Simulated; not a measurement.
# ClH3O3Ti: single points with varied inputs

Aim: run ClH3O3Ti under a spread of inputs, and see what each costs and gives.

Computed with an electronic-structure code, Gaussian basis. Level: the settings change from run to run.

### 1 The relaxed structure

The geometry comes from an earlier relaxation with PBE0-D4 in a triple-zeta def2 set; it is a stationary point, not always the lowest conformer.

SMILES `[OH][Ti]([OH])([OH])[Cl]`, 8 atoms, charge 0, spin multiplicity 1.

Atoms are counted from 1 here; the program's logs count them from 0.

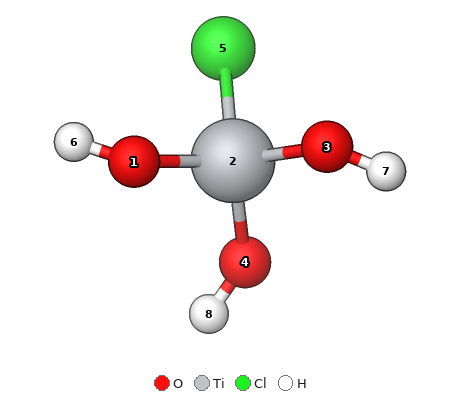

The structure; oxygen red, titanium light grey, chlorine green, hydrogen white; atoms are numbered from 1 in the order of the file.

As a file:

```xyz
8
charge 0, multiplicity 1
O    -1.00104    0.92887    1.00160
Ti    0.11505    0.15889   -0.15128
O     1.75179    0.15045    0.56335
O    -0.37760   -1.51380   -0.51139
Cl    0.08110    1.31961   -2.04307
H    -1.78680    1.46984    0.91273
H     2.44635   -0.50680    0.48935
H    -1.13664   -2.06415   -0.31709
```

### 2 PBE-QIDH/def2-SVPD

Set apart from the defaults: unrestricted orbitals, relativity set to scalar.

File in.yaml:

```yaml
crystal:
  periodic: [false, false, false]
  atoms:
    - {symbol: O, position_ang: [-1.001044, 0.928869, 1.001603]}
    - {symbol: Ti, position_ang: [0.115048, 0.158886, -0.151283]}
    - {symbol: O, position_ang: [1.751788, 0.150454, 0.563352]}
    - {symbol: O, position_ang: [-0.377603, -1.513804, -0.511389]}
    - {symbol: Cl, position_ang: [0.081099, 1.319607, -2.043068]}
    - {symbol: H, position_ang: [-1.786796, 1.469835, 0.912729]}
    - {symbol: H, position_ang: [2.446350, -0.506798, 0.489346]}
    - {symbol: H, position_ang: [-1.136641, -2.064148, -0.317090]}
basis:
  gaussian: {orbitals: def2-SVPD}
magnetization: {spin_polarized: true, initial_magnetization: 0}
hamiltonian: {xc: {name: PBE-QIDH}, pseudopotentials: {relativity: scalar}}
```

Started as:

```bash
> dft run in.yaml --threads 4 --pin off --events-out ev --progress --plain --max-ram 10444MiB
```

Output:

```text
Functional definition: PBE-QIDH
  name "PBE-QIDH"
  cite "Brémond, Sancho-García, Pérez-Jiménez & Adamo, J. Chem. Phys. 141, 031101 (2014) doi:10.1063/1.4890314"
  cite "Perdew, Burke & Ernzerhof, Phys. Rev. Lett. 77, 3865 (1996) doi:10.1103/PhysRevLett.77.3865"
  parameter a = 3^(-1/3)
  parameter c = 1/3
  exchange = (1 - a)*pbe_x + a*exact_x
  correlation = (1 - c)*pbe_c + c*(mp2_os + mp2_ss)
1503 factors; integrals over basis functions are off by at most 1.0e-3 eV
mean field evaluation 1: about -41913.0916 eV, gradient 5.7e1 eV
mean field evaluation 2: about -41913.1450 eV, gradient 5.8e1 eV
mean field evaluation 4: about -41924.8400 eV, gradient 1.4e1 eV
mean field evaluation 8: about -41925.6032 eV, gradient 8.8e-1 eV
mean field evaluation 16: about -41925.6081 eV, gradient 9.3e-4 eV
mean field -41925.60806979 eV, -1540.7376783669 hartree, gradient 1.3e-6 eV, S^2 0.000000; 0 other end points of the search recorded, 0 dependent functions left out
13 core orbitals not correlated: weight in the atoms' cores, before any rotation towards them, 1.000 or more for the frozen orbitals, at most 0.000 for the correlated occupied ones
reference -41925.60808818 eV, -1540.7376790428 hartree; 20, 20 occupied and 121, 121 virtual orbitals, 1503 factors
second order -33.98373507 eV of doubles, -0.00000000 eV of singles
Total energy: -41936.93599987 eV, -1541.1539721191 hartree
Relativity: scalar
```

It took 6.5 s on 4 threads of Arm Neoverse V1, shared host; peak memory 0.61 GiB.

⟨S²⟩ 0.000.

### 3 PBE0/ANO-RCC-VTZP

Options: charge -1, multiplicity 2, restricted open-shell orbitals, a point charge of -1.00 e beside it, D4 dispersion.

in.yaml, as its differences from that of step 2:

```diff
@@ -12,4 +12,6 @@
 basis:
-  gaussian: {orbitals: def2-SVPD}
-magnetization: {spin_polarized: true, initial_magnetization: 0}
-hamiltonian: {xc: {name: PBE-QIDH}, pseudopotentials: {relativity: scalar}}
+  gaussian: {orbitals: ANO-RCC-VTZP, point_charges: [{charge: -1.00, position_ang: [6.008, 0.026, 0.147]}]}
+total_charge: -1
+magnetization: {spin_polarized: false, initial_magnetization: 1}
+hamiltonian: {xc: {name: PBE0}, dispersion: d4}
+output: {forces: true}
```

Launched as before.

Output:

```text
Functional definition: PBE0
  name "PBE0"
  cite "Adamo & Barone, J. Chem. Phys. 110, 6158 (1999) doi:10.1063/1.478522"
  cite "Perdew, Burke & Ernzerhof, Phys. Rev. Lett. 77, 3865 (1996) doi:10.1103/PhysRevLett.77.3865"
  parent pbe
  parameter a = 0.25
  parameter kappa = 0.804
  parameter beta = 0.06672455060314922
  exchange = (1 - a)*pbe_x(kappa = kappa, mu = beta*pi^2/3) + a*exact_x
  correlation = pbe_c(beta = beta)
1800 factors; their error is unknown
mean field evaluation 1: about -41972.8467 eV, gradient 7.2e1 eV
mean field evaluation 2: about -41724.7556 eV, gradient 4.4e2 eV
mean field evaluation 4: about -41975.7630 eV, gradient 5.6e1 eV
mean field evaluation 8: about -41981.9683 eV, gradient 4.0e0 eV
mean field evaluation 16: about -41982.0047 eV, gradient 1.7e-1 eV
mean field evaluation 32: about -41982.1465 eV, gradient 4.4e-6 eV
mean field evaluation 64: about -41982.0639 eV, gradient 2.4e-1 eV
mean field evaluation 96: about -41956.8238 eV, gradient 5.9e1 eV
mean field -41982.14645093 eV, -1542.8154255509 hartree, gradient 4.4e-6 eV, S^2 0.750000; 10 other end points of the search recorded, 0 dependent functions left out
the calculation of the forces begins
reference -41982.14649464 eV, -1542.8154271570 hartree; 34, 33 occupied and 191, 192 virtual orbitals, 1800 factors
Total energy: -41982.32699646 eV, -1542.8220604765 hartree
Relativity: scalar
Atom 0 at    -1.001044     0.928869     1.001603 Å, force    -0.197487     0.180178     0.774834 eV/Å
Atom 1 at     0.115048     0.158886    -0.151283 Å, force     0.792282     0.254737     0.435541 eV/Å
Atom 2 at     1.751788     0.150454     0.563352 Å, force     0.601807    -0.105771     0.363899 eV/Å
Atom 3 at    -0.377603    -1.513804    -0.511389 Å, force    -0.750362    -1.782514    -0.418918 eV/Å
Atom 4 at     0.081099     1.319607    -2.043068 Å, force    -0.121979     0.782814    -1.041760 eV/Å
Atom 5 at    -1.786796     1.469835     0.912729 Å, force    -0.794927     0.394437    -0.120890 eV/Å
Atom 6 at     2.446350    -0.506798     0.489346 Å, force     0.191320     0.235184    -0.091342 eV/Å
Atom 7 at    -1.136641    -2.064148    -0.317090 Å, force     0.097437     0.135846     0.077341 eV/Å
Dipole moment:     1.163945    -0.524811    -0.255998 e Å
```

It took 93 s on 4 threads of Arm Neoverse V1, shared host; peak memory 1.7 GiB.

Largest force 1.979 eV/Å.

### 4 wB97/def2-SVPD

This run has a point charge of -1.00 e beside it, the search for lower states set to full.

in.yaml, as its differences from that of step 3:

```diff
@@ -12,6 +12,4 @@
 basis:
-  gaussian: {orbitals: ANO-RCC-VTZP, point_charges: [{charge: -1.00, position_ang: [6.008, 0.026, 0.147]}]}
-total_charge: -1
-magnetization: {spin_polarized: false, initial_magnetization: 1}
-hamiltonian: {xc: {name: PBE0}, dispersion: d4}
-output: {forces: true}
+  gaussian: {orbitals: def2-SVPD, point_charges: [{charge: -1.00, position_ang: [6.583, 0.599, -0.523]}]}
+hamiltonian: {xc: {name: wB97}}
+scf: {lower_state_search: full}
```

Same command.

Output:

```text
Functional definition: wB97
  name "wB97"
  cite "Chai & Head-Gordon, J. Chem. Phys. 128, 084106 (2008) doi:10.1063/1.2834918"
  cite "Becke, J. Chem. Phys. 107, 8554 (1997) doi:10.1063/1.475007"
  parameter omega = 0.4/bohr
  parameter cx1 = 1.13116
  parameter cx2 = -2.74915
  parameter cx3 = 12.0900
  parameter cx4 = -5.71642
  parameter css1 = -2.55352
  parameter css2 = 11.8926
  parameter css3 = -26.9452
  parameter css4 = 17.0927
  parameter cos1 = 3.99051
  parameter cos2 = -17.0066
  parameter cos3 = 1.07292
  parameter cos4 = 8.88211
  # The coefficients of nought are those of the uniform gas.
  exchange = spin_sum(e_x_unif_sr(omega)*poly(b97_u_x, 1, cx1, cx2, cx3, cx4)) + exact_x_lr(omega)
  correlation = spin_sum(e_c_pw_same_spin*poly(b97_u_same, 1, css1, css2, css3, css4))
      + integral(e_c_pw_opposite_spin*poly(b97_u_opposite, 1, cos1, cos2, cos3, cos4))
1399 factors; their error is unknown
554 factors; integrals over basis functions are off by at most 3.4e-5 eV
mean field evaluation 1: about -41806.8487 eV, gradient 9.2e1 eV
mean field evaluation 2: about -41691.9403 eV, gradient 3.1e2 eV
mean field evaluation 4: about -41822.7296 eV, gradient 1.1e1 eV
mean field evaluation 8: about -41823.0151 eV, gradient 3.8e-1 eV
mean field evaluation 16: about -41822.9710 eV, gradient 7.8e-4 eV
mean field evaluation 32: about -41810.6736 eV, gradient 6.0e1 eV
mean field evaluation 64: about -41822.9710 eV, gradient 2.9e-2 eV
mean field evaluation 96: about -41822.9710 eV, gradient 2.5e-5 eV
mean field -41822.97097914 eV, -1536.9658348555 hartree, gradient 2.7e-5 eV, S^2 0.000000; 3 other end points of the search recorded, 0 dependent functions left out
reference -41822.97096351 eV, -1536.9658342810 hartree; 33, 33 occupied and 121, 121 virtual orbitals, 1399 factors
Total energy: -41822.97096351 eV, -1536.9658342810 hartree
```

It took 13 s on 4 threads of Arm Neoverse V1, shared host; peak memory 0.47 GiB.

### 5 wB97X-V/cc-pVTZ

Options: charge +1, multiplicity 2, atoms shaken by 0.08 Å.

File in.yaml:

```yaml
crystal:
  periodic: [false, false, false]
  atoms:
    - {symbol: O, position_ang: [-0.959059, 0.883267, 0.994657]}
    - {symbol: Ti, position_ang: [0.222230, 0.221883, -0.389961]}
    - {symbol: O, position_ang: [1.785271, 0.126852, 0.564691]}
    - {symbol: O, position_ang: [-0.461638, -1.521707, -0.484666]}
    - {symbol: Cl, position_ang: [0.063207, 1.243322, -1.996178]}
    - {symbol: H, position_ang: [-1.818951, 1.434244, 0.998793]}
    - {symbol: H, position_ang: [2.514160, -0.313351, 0.459023]}
    - {symbol: H, position_ang: [-1.251160, -2.058728, -0.320247]}
basis:
  gaussian: {orbitals: cc-pVTZ}
total_charge: 1
magnetization: {spin_polarized: true, initial_magnetization: 1}
hamiltonian: {xc: {name: wB97X-V}}
output: {forces: true}
```

The command is unchanged.

Output:

```text
Functional definition: wB97X-V
  name "wB97X-V"
  cite "Mardirossian & Head-Gordon, Phys. Chem. Chem. Phys. 16, 9904 (2014) doi:10.1039/C3CP54374A"
  cite "Becke, J. Chem. Phys. 107, 8554 (1997) doi:10.1063/1.475007"
  cite "Vydrov & Van Voorhis, J. Chem. Phys. 133, 244103 (2010) doi:10.1063/1.3521275"
  parameter omega = 0.3/bohr
  parameter cx = 0.167
  parameter cx1 = 0.603
  parameter cx2 = 1.194
  parameter css0 = 0.556
  parameter css1 = -0.257
  parameter cos0 = 1.219
  parameter cos1 = -1.850
  parameter b = 6.0
  parameter c = 0.01
  exchange = spin_sum(e_x_unif_sr(omega)*poly(b97_u_x, 1 - cx, cx1, cx2)) + cx*exact_x_sr(omega) + exact_x_lr(omega)
  correlation = spin_sum(e_c_pw_same_spin*poly(b97_u_same, css0, css1))
      + integral(e_c_pw_opposite_spin*poly(b97_u_opposite, cos0, cos1)) + vv10(b, c)
1534 factors; their error is unknown
280 factors; integrals over basis functions are off by at most 5.1e-5 eV
mean field evaluation 1: about -41790.0733 eV, gradient 8.6e1 eV
mean field evaluation 2: about -41458.3021 eV, gradient 3.5e2 eV
mean field evaluation 4: about -41815.3801 eV, gradient 2.1e1 eV
mean field evaluation 8: about -41817.3912 eV, gradient 1.6e0 eV
mean field evaluation 16: about -41817.5761 eV, gradient 2.7e-1 eV
mean field evaluation 32: about -41817.7146 eV, gradient 4.6e-3 eV
mean field evaluation 64: about -41817.5994 eV, gradient 4.9e0 eV
mean field -41817.71458284 eV, -1536.7726658545 hartree, gradient 1.7e-5 eV, S^2 0.790054; 6 other end points of the search recorded, 0 dependent functions left out
the calculation of the forces begins
reference -41817.71457980 eV, -1536.7726657428 hartree; 33, 32 occupied and 201, 202 virtual orbitals, 1534 factors
Total energy: -41817.71457980 eV, -1536.7726657428 hartree
Atom 0 at    -0.959059     0.883267     0.994657 Å, force    -1.873761     0.826593     0.088349 eV/Å
Atom 1 at     0.222230     0.221883    -0.389961 Å, force     2.297025    -6.191084     7.609608 eV/Å
Atom 2 at     1.785271     0.126852     0.564691 Å, force    -8.587664     4.309817    -0.824869 eV/Å
Atom 3 at    -0.461638    -1.521707    -0.484666 Å, force    -0.046079     2.087377     0.638349 eV/Å
Atom 4 at     0.063207     1.243322    -1.996178 Å, force    -0.466567     4.096723    -6.364081 eV/Å
Atom 5 at    -1.818951     1.434244     0.998793 Å, force     1.480352    -1.013151    -0.032121 eV/Å
Atom 6 at     2.514160    -0.313351     0.459023 Å, force     7.007720    -3.989130    -0.773110 eV/Å
Atom 7 at    -1.251160    -2.058728    -0.320247 Å, force     0.188974    -0.127145    -0.342125 eV/Å
Dipole moment:    -0.670225     0.003215     0.160338 e Å
```

Run time: 75 s. Hardware: 4 threads of Arm Neoverse V1, shared host; peak memory 1.7 GiB.

Largest force 10.075 eV/Å, ⟨S²⟩ 0.790.

(Continued in part 2 of 2.)
